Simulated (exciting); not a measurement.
# Ag L₃-edge absorption of AgI, all-electron BSE

Aim: the Ag L₃ absorption edge of AgI with the electron–hole interaction treated explicitly, and what each term of the kernel does.

Calculated with exciting sodium; X-ray absorption, core-level Bethe-Salpeter equation, exchange and statically screened direct term, Tamm-Dancoff, all-electron LAPW+lo LDA.

### Step 1. The starting structure

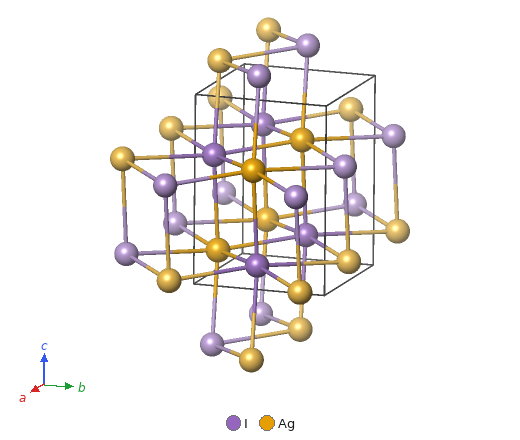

Start, viewed slightly off an axis; iodine purple, silver orange. 2×1×1 cells are drawn. Some periodic images of atoms are drawn too.

Coordinates:

```xyz
4
Lattice="4.3498 0.0000 0.0000 0.0000 4.3964 0.0000 -0.1673 0.0000 6.0948" Properties=species:S:1:pos:R:3 pbc="T T T"
I     1.1006    1.0991    4.5184
I     3.0818    3.2973    1.5764
Ag    3.4319    3.2973    4.7341
Ag    0.7505    1.0991    1.3607
```

Differences between curves are given as r.m.s. difference over r.m.s. height.

### Step 2. Ground state

The species files are the program's own, with muffin-tin radii set in the input.

The input, input.xml:

```
<input>
  <title>AgI</title>
  <structure speciespath="." autormt="false" epslat="1.0e-5">
    <crystal>
      <basevect>8.2198815625 0.0000000000 0.0000000000</basevect>
      <basevect>0.0000000000 8.3079295718 0.0000000000</basevect>
      <basevect>-0.3162022032 0.0000000000 11.5175254590</basevect>
    </crystal>
    <species speciesfile="I.xml" rmt="2.300">
      <atom coord="0.2815470000 0.2500000000 0.7413500000"/>
      <atom coord="0.7184530000 0.7500000000 0.2586500000"/>
    </species>
    <species speciesfile="Ag.xml" rmt="2.300">
      <atom coord="0.8188630000 0.7500000000 0.7767440000"/>
      <atom coord="0.1811370000 0.2500000000 0.2232560000"/>
    </species>
  </structure>
  <groundstate do="fromscratch" xctype="LDA_PW" ngridk="4 3 3" rgkmax="7" gmaxvr="14" nempty="8" swidth="0.001" maxscl="100" epsengy="1e-5"/>
</input>
```

Run with:

```
OMP_NUM_THREADS=1 mpirun -n 4 exciting
```

What it wrote:

```text
EXCITING SODIUM started
********************************************************************************
* Ground-state run starting from atomic densities                              *
********************************************************************************
+ Starting initialization                                                      +
 Lattice vectors (cartesian) :
      8.2198815625      0.0000000000      0.0000000000
      0.0000000000      8.3079295718      0.0000000000
     -0.3162022032      0.0000000000     11.5175254590
 Reciprocal lattice vectors (cartesian) :
      0.7643887883     -0.0000000000      0.0209855337
      0.0000000000      0.7562877433     -0.0000000000
      0.0000000000      0.0000000000      0.5455325738
 Unit cell volume                           :     786.5340838121
 Brillouin zone volume                      :       0.3153712198
 Species :    1 (I)
     parameters loaded from                 :    I.xml
     name                                   :    iodine
     nuclear charge                         :     -53.00000000
     electronic charge                      :      53.00000000
     atomic mass                            :  231332.69700000
     muffin-tin radius                      :       2.30000000
     # of radial points in muffin-tin       :     400
     atomic positions (lattice) :
       1 :   0.00000000  0.00000000  0.00000000
       2 :   0.43690600  0.50000000  0.51730000
 Species :    2 (Ag)
     parameters loaded from                 :    Ag.xml
     name                                   :    silver
     nuclear charge                         :     -47.00000000
     electronic charge                      :      47.00000000
     atomic mass                            :  196631.69970000
     muffin-tin radius                      :       2.30000000
     # of radial points in muffin-tin       :     400
     atomic positions (lattice) :
       1 :   0.53731600  0.50000000  0.03539400
       2 :   0.89959000  0.00000000  0.48190600
 Total number of atoms per unit cell        :       4
 Spin treatment                             :    spin-unpolarised
 Number of Bravais lattice symmetries       :       4
 Number of crystal symmetries               :       4
 k-point grid                               :       4    3    3
 Total number of k-points                   :      14
 k-point set is reduced with crystal symmetries
 R^MT_min * |G+k|_max (rgkmax)              :       7.00000000
 Species with R^MT_min                      :       1 (I)
 Maximum |G+k| for APW functions            :       3.04347826
 Maximum |G| for potential and density      :      14.00000000
 G-vector grid sizes                        :      40    40    54
 Total number of G-vectors                  :   36461
 Maximum angular momentum used for
     APW functions                          :       8
     computing H and O matrix elements      :       8
     potential and density                  :       8
     inner part of muffin-tin               :       2
 Total nuclear charge                       :    -200.00000000
 Total electronic charge                    :     200.00000000
 Total core charge                          :     128.00000000
 Total valence charge                       :      72.00000000
 Number of empty states                     :       8
 Total number of valence states             :      45
 Maximum Hamiltonian size                   :     444
 Maximum number of plane-waves              :     390
 Total number of local-orbitals             :      54
 Exchange-correlation type                  :       3
     Perdew-Wang, Phys. Rev. B 45, 13244 (1992)
 Smearing scheme                            :    Gaussian
 Smearing width                             :       0.00100000
 Using multisecant Broyden potential mixing
+ Ending initialization                                                        +
********************************************************************************
* Groundstate module started                                                   *
********************************************************************************
 Output level for this task is set to normal
+ Self-consistent loop started                                                 +
 Density and potential initialised from atomic data
+ SCF iteration number :    1                                                  +
 Total energy                               :    -24836.87255126
 _______________________________________________________________
 Fermi energy                               :         0.17262523
 Kinetic energy                             :     26197.51357803
 Coulomb energy                             :    -50393.96486698
 Exchange energy                            :      -621.28431010
 Correlation energy                         :       -19.13695221
 DOS at Fermi energy (states/Ha/cell)       :         0.00000000
 Electron charges :
     core                                   :       128.00000000
     core leakage                           :         0.00240997
     valence                                :        72.00000000
     interstitial                           :        10.01261380
     charge in muffin-tin spheres :
                  atom     1     I          :        49.96407074
                  atom     2     I          :        49.96407074
                  atom     3    Ag          :        45.02962236
                  atom     4    Ag          :        45.02962236
     total charge in muffin-tins            :       189.98738620
     total charge                           :       200.00000000
 Estimated fundamental gap                  :         0.02198378
        valence-band maximum at    9      0.5000  0.0000  0.3333
     conduction-band minimum at    1      0.0000  0.0000  0.0000
[... further iterations ...]
| Convergence targets achieved. Performing final SCF iteration                 +
 Total energy                               :    -24851.44016718
 _______________________________________________________________
 Fermi energy                               :         0.14782705
 Kinetic energy                             :     26187.68796917
 Coulomb energy                             :    -50398.40863980
 Exchange energy                            :      -621.57417249
 Correlation energy                         :       -19.14532406
 DOS at Fermi energy (states/Ha/cell)       :         0.00000000
 Electron charges :
     core                                   :       128.00000000
     core leakage                           :         0.00239636
     valence                                :        72.00000000
     interstitial                           :         9.86489070
     charge in muffin-tin spheres :
                  atom     1     I          :        49.91669339
                  atom     2     I          :        49.91669339
                  atom     3    Ag          :        45.15086125
                  atom     4    Ag          :        45.15086125
     total charge in muffin-tins            :       190.13510930
     total charge                           :       200.00000000
 Estimated fundamental gap                  :         0.02339561
        valence-band maximum at    9      0.5000  0.0000  0.3333
     conduction-band minimum at    1      0.0000  0.0000  0.0000
+ Self-consistent loop stopped                                                 +
 STATE.OUT is written
********************************************************************************
* Groundstate module stopped                                                   *
********************************************************************************
 Total time spent (seconds)                 :        80.59
| EXCITING SODIUM stopped                                                      =
```

Run time: 82 s. Hardware: 4 MPI ranks of Intel Xeon at 2.50GHz (Skylake/Cascade Lake), shared host.

The mesh shows a gap of 0.64 eV. Core levels (Dirac, from the valence top):

```
atom  level  energy (eV)
  Ag  2s1/2      -3718.4
  Ag  2p1/2      -3457.3
  Ag  2p3/2      -3282.2
  Ag  3s1/2       -677.5
  Ag  3p1/2       -573.5
  Ag  3p3/2       -542.6
  Ag  3d3/2       -357.8
  Ag  3d5/2       -351.6
```

### Step 3. A richer basis for the empty states

Each species file gets more local orbitals, built from u and its energy derivative at 0.15 Ha and u at 0.9 Ha.

input.xml is that of step 2.

The input, SPECIES.xml, added lines:

```
<lo l="L">  <!-- L = 0, 1, 2 -->
  <wf matchingOrder="0" trialEnergy="0.1500" searchE="false"/>
  <wf matchingOrder="1" trialEnergy="0.1500" searchE="false"/>
  <wf matchingOrder="0" trialEnergy="0.9000" searchE="false"/>
</lo>
```

Run with:

```
OMP_NUM_THREADS=1 mpirun -n 4 exciting
```

What it wrote:

```text
EXCITING SODIUM started
********************************************************************************
* Ground-state run starting from atomic densities                              *
********************************************************************************
+ Starting initialization                                                      +
[... lattice and species ...]
 Spin treatment                             :    spin-unpolarised
 Number of Bravais lattice symmetries       :       4
[...]
valence-band maximum at    9      0.5000  0.0000  0.3333
     conduction-band minimum at    1      0.0000  0.0000  0.0000
+ Self-consistent loop stopped                                                 +
 STATE.OUT is written
********************************************************************************
* Groundstate module stopped                                                   *
********************************************************************************
 Total time spent (seconds)                 :        75.91
| EXCITING SODIUM stopped                                                      =
[key lines of the parts left out:]
Total energy                               :    -24851.44082395
Fermi energy                               :         0.14809578
```

Wall time 78 s (4 MPI ranks).

Against the first ground state the total energy moves by -4 meV an atom and the gap by -0.01 eV.

(Continued in part 2 of 3.)

[Banner, clock and machine lines of the logs are left out without a mark of their own.]

[Logs are printed without paths, hosts, clocks, repeated set-up lines and the standing remarks that a program may print on its own settings, such as how far it seeks lower states.]

[Hosts, paths, dates, database ids (printed as entryN), source tags and the programs' standing remarks are cut or masked in the printed files.]
